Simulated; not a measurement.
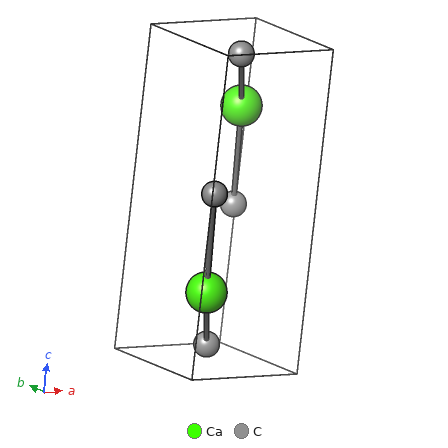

System: CaC₂, space group C2/m (No. 12). The picture shows the cell.

Structure:
```yaml
crystal:
  lattice:
    - [3.58341, -1.91263, -0.00010]
    - [3.58341, 1.91263, -0.00010]
    - [-2.16716, 0.00000, 7.07220]
  atoms:
    - { symbol: Ca, position: [0.79691, 0.79691, 0.75341] }
    - { symbol: Ca, position: [0.20309, 0.20309, 0.24659] }
    - { symbol: C, position: [0.07926, 0.07926, 0.56412] }
    - { symbol: C, position: [0.92074, 0.92074, 0.43588] }
    - { symbol: C, position: [0.45191, 0.45191, 0.05818] }
    - { symbol: C, position: [0.54809, 0.54809, 0.94182] }
```

Computed with an electronic-structure code: Born effective charges by linear response at the zone centre, in units of the proton charge, Cartesian axes of the given cell; DFT, r2SCAN, plane waves, PAW. Level: r2SCAN, no spin polarisation.

periodic directions 3; potentials PAW; wave cutoff 500 eV; k mesh 6×6×4.

Predict the mean Born effective charge of each atom. The cases: Ca 1; Ca 2; C 1; C 2; C 3; C 4.

Ca 1 and Ca 2 share the largest size, 2.28 e, and the charges add up to 0.00 e. The diagonal components of each atom differ by at most 0.09 e.

```csv
atom,mean Born effective charge (e),Born charge xx (e),Born charge zz (e)
Ca 1,2.28,2.254,2.310
Ca 2,2.28,2.254,2.310
C 1,-1.15,-1.184,-1.158
C 2,-1.15,-1.184,-1.158
C 3,-1.13,-1.071,-1.152
C 4,-1.13,-1.071,-1.152
```

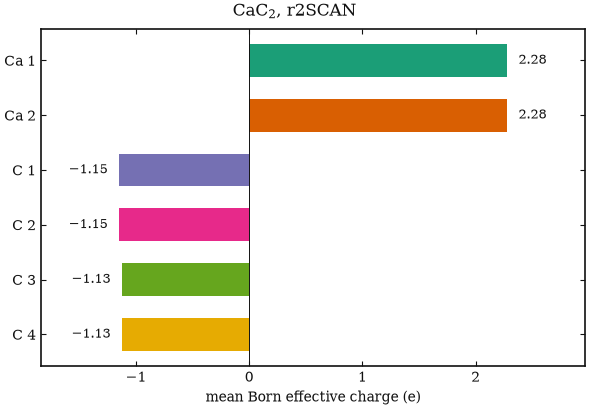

Time and hardware: the run behind this (6 atoms in its input) took 2.5 min (wall time) on 4 threads of Intel Xeon Platinum 8259CL (Skylake/Cascade Lake), with a peak memory of 1.7 GiB. Command: `dft run input.yaml --threads 4 --pin off --max-ram 5529MiB --backend cpu --events-out ev --progress --plain --runs-dir out`. The host was shared, so the time is rough. The program was a development build.
